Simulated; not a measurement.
**Geometry relaxation, with input and output: ZnSe (part 1 of 2)**

The run: geometry relaxation of ZnSe (4 atoms in the cell). Method and program: DFT PBE+D3(BJ), scalar-relativistic, plane waves, PAW, PAW set soft_1, no spin polarisation.

The structure derives from a Materials Project entry.

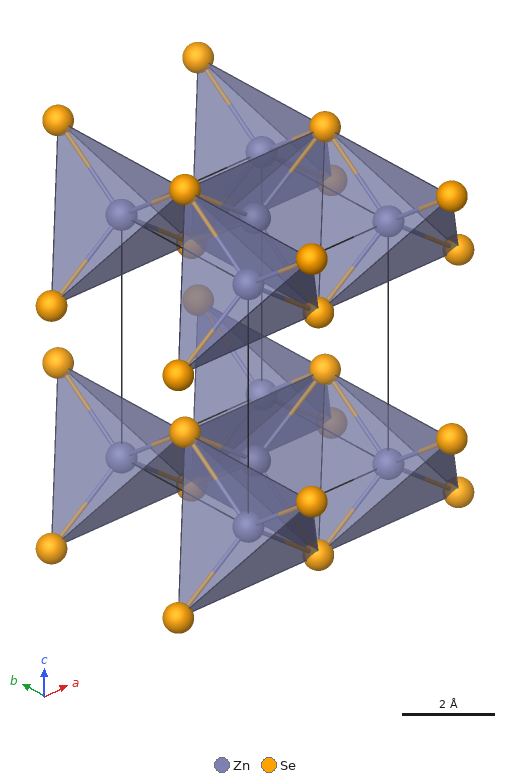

Fig. 1: The input geometry (polyhedral view of the cell of the calculation, seen at an oblique angle; polyhedra are completed across the faces of the cell). An atom can appear more than once, as a periodic image.

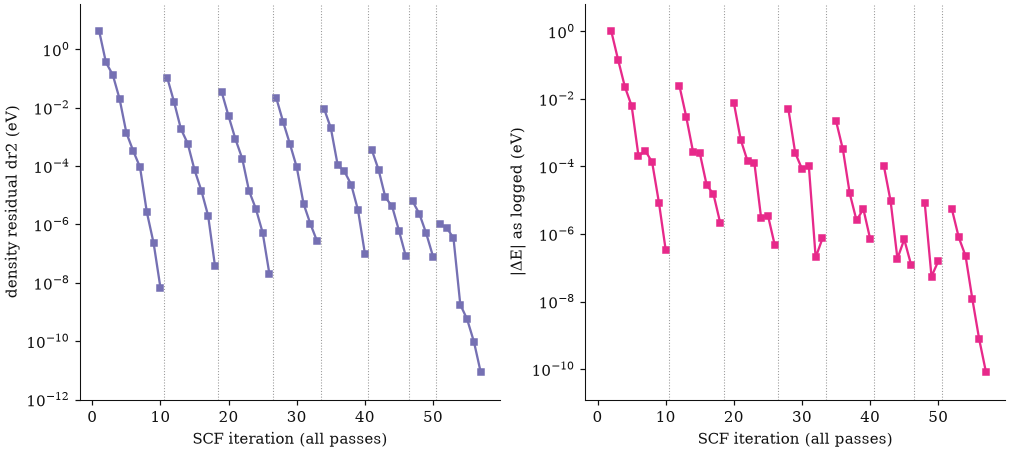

Fig. 2: Convergence of the self-consistent field: density residual dr2 and size of the energy change against the SCF iteration. The dotted lines part the SCF passes of the relaxation: geometry steps, rejected trials and re-solves on a re-selected basis. The 8 passes take 4 to 10 iterations each, 57 in all.

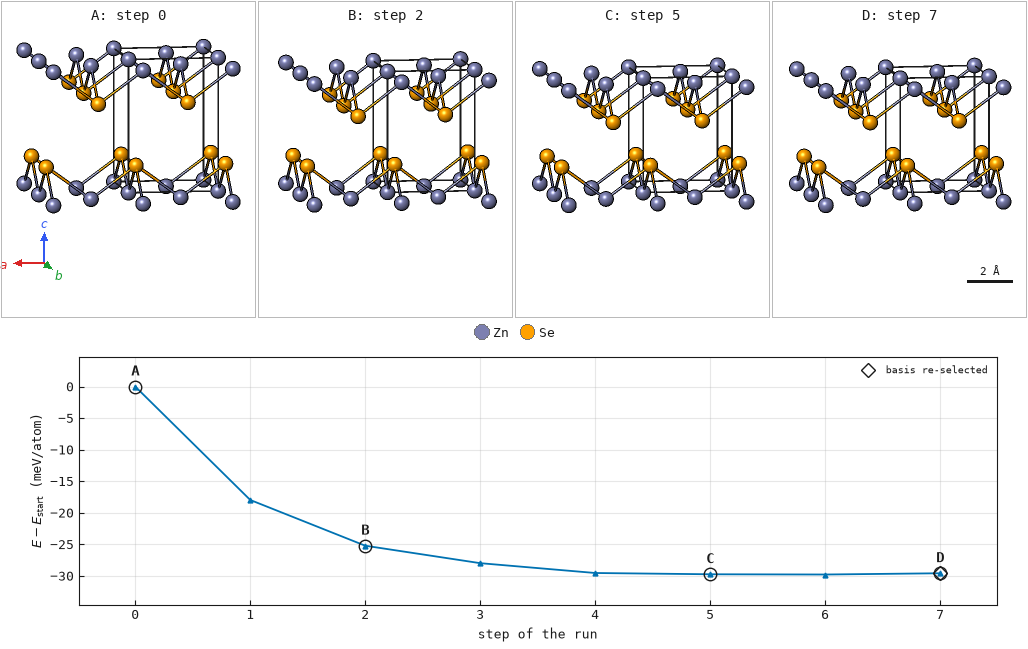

Fig. 3: Frames of the relaxation (ball-and-stick view of the cell of the calculation, repeated 2 × 2 × 1, seen at an oblique angle) above the curves, on which the letters mark them (the first geometry is step 0 here and step 1 in the log).

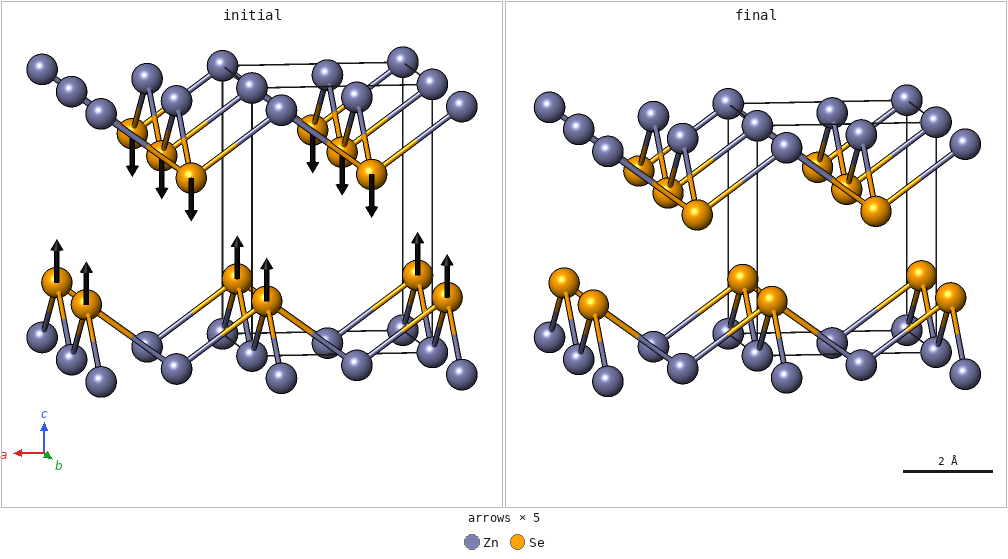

Fig. 4: Before (left) and after (right) the relaxation, at one scale (ball-and-stick view of the cell of the calculation, repeated 2 × 2 × 1, seen at an oblique angle). The black arrows give the displacements (without the part carried along by the change of the cell), magnified 5 times. The largest moves relative to the cell, 0.20 Å, are those of Se3 and Se4. Zn stays in place. Cell: a = b 4.108 → 4.069 Å (−0.9 %), c 6.070 → 5.209 Å (−14.2 %). Volume −15.8 %. Among the contacts that change: Zn1–Se3 2.540 → 2.516 Å. The space group stays P4/nmm (No. 129). Over 6 geometry steps the energy falls by 29.8 meV per atom. Largest force component: 0.083 eV/Å at the start, 0.0001 eV/Å at the end. The pressure goes from −2.08 to −0.01 GPa. A last SCF at the same geometry on a re-selected plane-wave basis shifts the energy by +0.2 meV per atom. (Atoms are counted from 1 in the order of the input.)

The input that produced these results follows, with the program's output.

## The input
```yaml
crystal:
  lattice:
    - [4.107702, 0.0, 0.0]
    - [0.0, 4.107702, 0.0]
    - [0.0, 0.0, 6.07035]
  atoms:
    - { symbol: Zn, position: [0.0, 0.0, 0.0] }
    - { symbol: Zn, position: [0.5, 0.5, 0.0] }
    - { symbol: Se, position: [0.0, 0.5, 0.24628] }
    - { symbol: Se, position: [0.5, 0.0, 0.75372] }
basis:
  ecutwfc: 520.0
kpoints:
  mp_grid: { grid: [8, 8, 6] }
hamiltonian:
  xc: pbe
  pseudopotentials: { kind: paw, paw: { folder: soft_1 } }
  dispersion: d3bj
scf:
  occupations: { method: gaussian, width: 0.02 }
output:
  forces: true
  stress: true
  eigenvalues: true
relax:
  adjacent_minimum: "off"
  f_tol: 0.005
  max_steps: 80
  cell: { stress_tol: 0.05 }
```

Launch command:
```bash
dft run input.yaml --threads 4 --pin off --max-ram 8192MiB --backend cpu --events-out ev --progress --plain --runs-dir out
```

## Output
```
Engine: dft, x86_64-unknown-linux-gnu
Pseudopotentials: kind: paw
Pseudopotential: Zn, paw, valence charge 12, recommended cutoff 420 eV (normal), [file]
Pseudopotential: Se, paw, valence charge 16, recommended cutoff 420 eV (normal), [file]
Functional definition: PBE
  parameter kappa = 0.804
  parameter beta = 0.06672455060314922
  exchange = pbe_x(kappa = kappa, mu = beta*pi^2/3)
  correlation = pbe_c(beta = beta)
Crystal: 4 atoms, lattice volume = 102.426 Å³
Basis set: ecut = 520 eV, 2775 PW (Γ), exchange–correlation on 64×64×96 points (8 copies of the dense FFT grid, shifted against one another)
Bands: 34, of which v1, the nominal top of the filled ones, is band 28 counted from 1 (27 counted from 0)
Symmetry: 16 space group operations
Space group: P4/nmm (ITA 129), of the structure as read, at distance tolerance 4.7e-5 Å
k-points: 60 of 384
Non-local potential: Zn, projectors of the file, l = 0: 2, l = 1: 2, l = 2: 3, l = 3: 1
Non-local potential: Se, projectors of the file, l = 0: 2, l = 1: 2, l = 2: 3, l = 3: 1
PAW form: soft (Blöchl's): semilocal exchange-correlation on the pseudo side does not see the compensation charge
PAW one-centre angular grid: Zn, 590 points (default); XC on 64 Gauss nodes
PAW one-centre angular grid: Se, 590 points (default); XC on 64 Gauss nodes
Initial density: superposition of atomic densities (chi_scale 0.1, normalization cell, long waves kept (reshape's long-wave potential 0.18 eV rms))
Initial wavefunctions: pseudopotential atomic-orbital guess
Functional: x = pbe(κ = 0.804, μ = 0.2195149727645171), c = pbe(β = 0.06672455060314922)
SCF iter   1: F=—  HF=-17580.779343 eV  |F-HF|=—  |Δ(HF+E_count)|=         —  Δρ=6.27e-2  dr2=4.28e0  ethr=3.10e-3  ⟨swp⟩=7.0  Hψ=9300  notcnv=0
preconditioner: auto → Resta (q_TF=auto, 2.467 Å⁻¹)  ε∞=4.4  [insulator: Δε(μ)=1.068 eV  Ē_g=11.867 eV  σ=0.020 eV  W_gap=1.00  n_scr=28 (ndim 8)  ℏωp=22.0 eV  f_vac=0.188  D(μ)=0.00/eV (n_scr^D=0)  ε∞_Penn≈4.4]
SCF iter   2: F=—  HF=-17579.750383 eV  |F-HF|=—  |Δ(HF+E_count)|=    1.03e0  Δρ=1.59e-2  dr2=3.57e-1  ethr=3.10e-3  ⟨swp⟩=3.0  Hψ=3936  notcnv=0  defer=104
SCF iter   3: F=—  HF=-17579.603629 eV  |F-HF|=—  |Δ(HF+E_count)|=   1.47e-1  Δρ=1.20e-2  dr2=1.35e-1  ethr=6.38e-4  ⟨swp⟩=2.0  Hψ=3592  notcnv=0  defer=104
SCF iter   4: F=—  HF=-17579.580659 eV  |F-HF|=—  |Δ(HF+E_count)|=   2.30e-2  Δρ=4.94e-3  dr2=2.01e-2  ethr=2.41e-4  ⟨swp⟩=2.4  Hψ=3378  notcnv=0  defer=104
SCF iter   5: F=—  HF=-17579.586865 eV  |F-HF|=—  |Δ(HF+E_count)|=   6.21e-3  Δρ=9.13e-4  dr2=1.37e-3  ethr=3.59e-5  ⟨swp⟩=2.5  Hψ=3605  notcnv=0  defer=104
SCF iter   6: F=—  HF=-17579.586660 eV  |F-HF|=—  |Δ(HF+E_count)|=   2.05e-4  Δρ=5.75e-4  dr2=3.33e-4  ethr=2.45e-6  ⟨swp⟩=2.0  Hψ=3872  notcnv=0  defer=104
SCF iter   7: F=—  HF=-17579.586952 eV  |F-HF|=—  |Δ(HF+E_count)|=   2.92e-4  Δρ=2.68e-4  dr2=9.17e-5  ethr=5.95e-7  ⟨swp⟩=2.0  Hψ=3616  notcnv=0  defer=104
SCF iter   8: F=—  HF=-17579.587087 eV  |F-HF|=—  |Δ(HF+E_count)|=   1.35e-4  Δρ=5.86e-5  dr2=2.64e-6  ethr=1.64e-7  ⟨swp⟩=2.0  Hψ=3079  notcnv=0  defer=104
SCF iter   9: F=—  HF=-17579.587096 eV  |F-HF|=—  |Δ(HF+E_count)|=   8.55e-6  Δρ=1.92e-5  dr2=2.26e-7  ethr=4.72e-9  ⟨swp⟩=2.0  Hψ=3016  notcnv=0  defer=104
SCF iter  10: F=-17579.587096 eV  HF=-17579.587096 eV  |F-HF|=2.80e-8  |Δ(HF+E_count)|=   3.29e-7  Δρ=2.37e-6  dr2=6.70e-9  ethr=1.79e-10  ⟨swp⟩=11.2  Hψ=10173  notcnv=0
SCF 1 converged in 10 iterations: F = -17579.587096 eV  dr2 = 6.70e-9
  greatest PAW one-centre occupation: 1.000 electrons in one spin orbital (limit 2), on the Se atom at site 3 (counted from 0), in its partial waves of l = 2
relax step   1: F+E_penalty+E_count = -17579.58709586 eV  Δ(F+E_penalty+E_count) = +0.000e0 eV  max|allowed force component| = 8.307e-2 eV/Å  Δτ_max = 0.0000 Å  P = -2.081 GPa  Ω = 102.426 Å³  (10 SCF iters, dr2 threshold 1.00e-7 eV, accepted)
Crystal: 4 atoms, lattice volume = 93.631 Å³
Basis set: ecut = 520 eV, 2517 PW (Γ), exchange–correlation on 64×64×96 points (8 copies of the dense FFT grid, shifted against one another)
Initial density: handed on by an earlier stage of this run
Initial wavefunctions: those handed on with the density
iter 1 solved again at ethr=1.86e-4 eV; its pass at ethr=3.10e-3 eV (dr2=1.04e-1 eV) is discarded
SCF iter   1: F=—  HF=-17579.686918 eV  |F-HF|=—  |Δ(HF+E_count)|=         —  Δρ=9.16e-3  dr2=1.06e-1  ethr=1.86e-4  ⟨swp⟩=1.2  Hψ=10117  notcnv=0
preconditioner: auto → Resta (q_TF=auto, 2.504 Å⁻¹)  ε∞=5.3  [insulator: Δε(μ)=1.772 eV  Ē_g=11.067 eV  σ=0.020 eV  W_gap=1.00  n_scr=28 (ndim 8)  ℏωp=23.0 eV  f_vac=0.149  D(μ)=0.00/eV (n_scr^D=0)  ε∞_Penn≈5.3]
SCF iter   2: F=—  HF=-17579.662010 eV  |F-HF|=—  |Δ(HF+E_count)|=   2.49e-2  Δρ=3.96e-3  dr2=1.56e-2  ethr=1.86e-4  ⟨swp⟩=2.3  Hψ=2697  notcnv=0
SCF iter   3: F=—  HF=-17579.659010 eV  |F-HF|=—  |Δ(HF+E_count)|=   3.00e-3  Δρ=1.53e-3  dr2=1.88e-3  ethr=2.79e-5  ⟨swp⟩=2.2  Hψ=4464  notcnv=0  defer=101
SCF iter   4: F=—  HF=-17579.658732 eV  |F-HF|=—  |Δ(HF+E_count)|=   2.77e-4  Δρ=9.77e-4  dr2=5.95e-4  ethr=3.35e-6  ⟨swp⟩=2.0  Hψ=3158  notcnv=0  defer=101
SCF iter   5: F=—  HF=-17579.658981 eV  |F-HF|=—  |Δ(HF+E_count)|=   2.48e-4  Δρ=2.10e-4  dr2=7.39e-5  ethr=1.06e-6  ⟨swp⟩=2.0  Hψ=3787  notcnv=0  defer=103
SCF iter   6: F=—  HF=-17579.658952 eV  |F-HF|=—  |Δ(HF+E_count)|=   2.85e-5  Δρ=1.01e-4  dr2=1.45e-5  ethr=1.32e-7  ⟨swp⟩=2.0  Hψ=3617  notcnv=0  defer=103
SCF iter   7: F=—  HF=-17579.658967 eV  |F-HF|=—  |Δ(HF+E_count)|=   1.52e-5  Δρ=3.82e-5  dr2=1.97e-6  ethr=2.60e-8  ⟨swp⟩=2.5  Hψ=3295  notcnv=0  defer=103
SCF iter   8: F=-17579.658969 eV  HF=-17579.658969 eV  |F-HF|=6.85e-8  |Δ(HF+E_count)|=   2.12e-6  Δρ=8.34e-6  dr2=3.76e-8  ethr=7.14e-10  ⟨swp⟩=9.3  Hψ=9212  notcnv=0
SCF 2 converged in 8 iterations: F = -17579.658969 eV  dr2 = 3.76e-8
relax step   2: F+E_penalty+E_count = -17579.65896948 eV  Δ(F+E_penalty+E_count) = -7.187e-2 eV  max|allowed force component| = 6.186e-2 eV/Å  Δτ_max = 0.1019 Å  P = -0.697 GPa  Ω = 93.631 Å³  energy of the carried Pulay correction = +7.708e-4 eV  (8 SCF iters, dr2 threshold 4.00e-7 eV, accepted)
Crystal: 4 atoms, lattice volume = 87.996 Å³
Basis set: ecut = 520 eV, 2421 PW (Γ), exchange–correlation on 64×64×96 points (8 copies of the dense FFT grid, shifted against one another)
iter 1 solved again at ethr=5.98e-5 eV; its pass at ethr=3.10e-3 eV (dr2=3.35e-2 eV) is discarded
SCF iter   1: F=—  HF=-17579.696211 eV  |F-HF|=—  |Δ(HF+E_count)|=         —  Δρ=6.50e-3  dr2=3.34e-2  ethr=5.98e-5  ⟨swp⟩=2.1  Hψ=12178  notcnv=0
preconditioner: auto → Resta (q_TF=auto, 2.530 Å⁻¹)  ε∞=5.5  [insulator: Δε(μ)=1.712 eV  Ē_g=11.150 eV  σ=0.020 eV  W_gap=1.00  n_scr=28 (ndim 8)  ℏωp=23.8 eV  f_vac=0.102  D(μ)=0.00/eV (n_scr^D=0)  ε∞_Penn≈5.5]
SCF iter   2: F=—  HF=-17579.688594 eV  |F-HF|=—  |Δ(HF+E_count)|=   7.62e-3  Δρ=2.96e-3  dr2=5.13e-3  ethr=5.97e-5  ⟨swp⟩=3.6  Hψ=3500  notcnv=0
SCF iter   3: F=—  HF=-17579.687971 eV  |F-HF|=—  |Δ(HF+E_count)|=   6.23e-4  Δρ=1.21e-3  dr2=8.45e-4  ethr=9.15e-6  ⟨swp⟩=2.3  Hψ=4103  notcnv=0
SCF iter   4: F=—  HF=-17579.687825 eV  |F-HF|=—  |Δ(HF+E_count)|=   1.46e-4  Δρ=6.08e-4  dr2=1.81e-4  ethr=1.51e-6  ⟨swp⟩=2.0  Hψ=3353  notcnv=0
SCF iter   5: F=—  HF=-17579.687956 eV  |F-HF|=—  |Δ(HF+E_count)|=   1.31e-4  Δρ=8.86e-5  dr2=1.41e-5  ethr=3.23e-7  ⟨swp⟩=2.0  Hψ=3393  notcnv=0
SCF iter   6: F=—  HF=-17579.687959 eV  |F-HF|=—  |Δ(HF+E_count)|=   2.97e-6  Δρ=5.01e-5  dr2=3.45e-6  ethr=2.52e-8  ⟨swp⟩=2.0  Hψ=3720  notcnv=0
SCF iter   7: F=—  HF=-17579.687963 eV  |F-HF|=—  |Δ(HF+E_count)|=   3.53e-6  Δρ=2.20e-5  dr2=5.20e-7  ethr=6.15e-9  ⟨swp⟩=2.4  Hψ=3386  notcnv=0
SCF iter   8: F=-17579.687963 eV  HF=-17579.687963 eV  |F-HF|=1.63e-8  |Δ(HF+E_count)|=   4.68e-7  Δρ=6.74e-6  dr2=1.93e-8  ethr=7.14e-10  ⟨swp⟩=6.0  Hψ=9708  notcnv=0
SCF 3 converged in 8 iterations: F = -17579.687963 eV  dr2 = 1.93e-8
relax step   3: F+E_penalty+E_count = -17579.68796341 eV  Δ(F+E_penalty+E_count) = -2.899e-2 eV  max|allowed force component| = 7.620e-2 eV/Å  Δτ_max = 0.0709 Å  P = +0.675 GPa  Ω = 87.996 Å³  energy of the carried Pulay correction = +1.302e-3 eV  (8 SCF iters, dr2 threshold 4.00e-7 eV, accepted)
Crystal: 4 atoms, lattice volume = 84.566 Å³
Basis set: ecut = 520 eV, 2339 PW (Γ), exchange–correlation on 64×64×96 points (8 copies of the dense FFT grid, shifted against one another)
iter 1 solved again at ethr=3.84e-5 eV; its pass at ethr=3.10e-3 eV (dr2=2.15e-2 eV) is discarded
SCF iter   1: F=—  HF=-17579.704227 eV  |F-HF|=—  |Δ(HF+E_count)|=         —  Δρ=6.52e-3  dr2=2.15e-2  ethr=3.84e-5  ⟨swp⟩=2.2  Hψ=13268  notcnv=0
preconditioner: auto → Resta (q_TF=auto, 2.547 Å⁻¹)  ε∞=5.7  [insulator: Δε(μ)=1.593 eV  Ē_g=11.141 eV  σ=0.020 eV  W_gap=1.00  n_scr=28 (ndim 8)  ℏωp=24.2 eV  f_vac=0.061  D(μ)=0.00/eV (n_scr^D=0)  ε∞_Penn≈5.7]
SCF iter   2: F=—  HF=-17579.699262 eV  |F-HF|=—  |Δ(HF+E_count)|=   4.96e-3  Δρ=2.97e-3  dr2=3.29e-3  ethr=3.83e-5  ⟨swp⟩=3.8  Hψ=4137  notcnv=0
SCF iter   3: F=—  HF=-17579.699009 eV  |F-HF|=—  |Δ(HF+E_count)|=   2.53e-4  Δρ=1.19e-3  dr2=5.71e-4  ethr=5.87e-6  ⟨swp⟩=2.9  Hψ=4185  notcnv=0
SCF iter   4: F=—  HF=-17579.698925 eV  |F-HF|=—  |Δ(HF+E_count)|=   8.41e-5  Δρ=5.19e-4  dr2=9.15e-5  ethr=1.02e-6  ⟨swp⟩=3.2  Hψ=4685  notcnv=0
SCF iter   5: F=—  HF=-17579.699027 eV  |F-HF|=—  |Δ(HF+E_count)|=   1.03e-4  Δρ=8.24e-5  dr2=5.13e-6  ethr=1.63e-7  ⟨swp⟩=2.5  Hψ=3962  notcnv=0
SCF iter   6: F=—  HF=-17579.699028 eV  |F-HF|=—  |Δ(HF+E_count)|=   2.03e-7  Δρ=2.68e-5  dr2=1.05e-6  ethr=9.16e-9  ⟨swp⟩=2.0  Hψ=3720  notcnv=0
SCF iter   7: F=-17579.699028 eV  HF=-17579.699028 eV  |F-HF|=5.59e-8  |Δ(HF+E_count)|=   7.40e-7  Δρ=1.61e-5  dr2=2.61e-7  ethr=7.14e-10  ⟨swp⟩=7.1  Hψ=10573  notcnv=0
SCF 4 converged in 7 iterations: F = -17579.699028 eV  dr2 = 2.61e-7
relax step   4: F+E_penalty+E_count = -17579.69902847 eV  Δ(F+E_penalty+E_count) = -1.107e-2 eV  max|allowed force component| = 4.127e-2 eV/Å  Δτ_max = 0.0761 Å  P = +0.803 GPa  Ω = 84.566 Å³  energy of the carried Pulay correction = +1.641e-3 eV  (7 SCF iters, dr2 threshold 4.00e-7 eV, accepted)
Crystal: 4 atoms, lattice volume = 86.136 Å³
Basis set: ecut = 520 eV, 2331 PW (Γ), exchange–correlation on 64×64×96 points (8 copies of the dense FFT grid, shifted against one another)
iter 1 solved again at ethr=1.66e-5 eV; its pass at ethr=3.10e-3 eV (dr2=9.29e-3 eV) is discarded
```

Time and hardware: a run of the PBE+D3(BJ) cell relaxation behind this (4 atoms in its input) needed 12 s of wall time on 4 threads of AMD EPYC 9R45 (Zen 5), with a peak memory of 0.65 GiB. The host was shared, and the program was a development build.
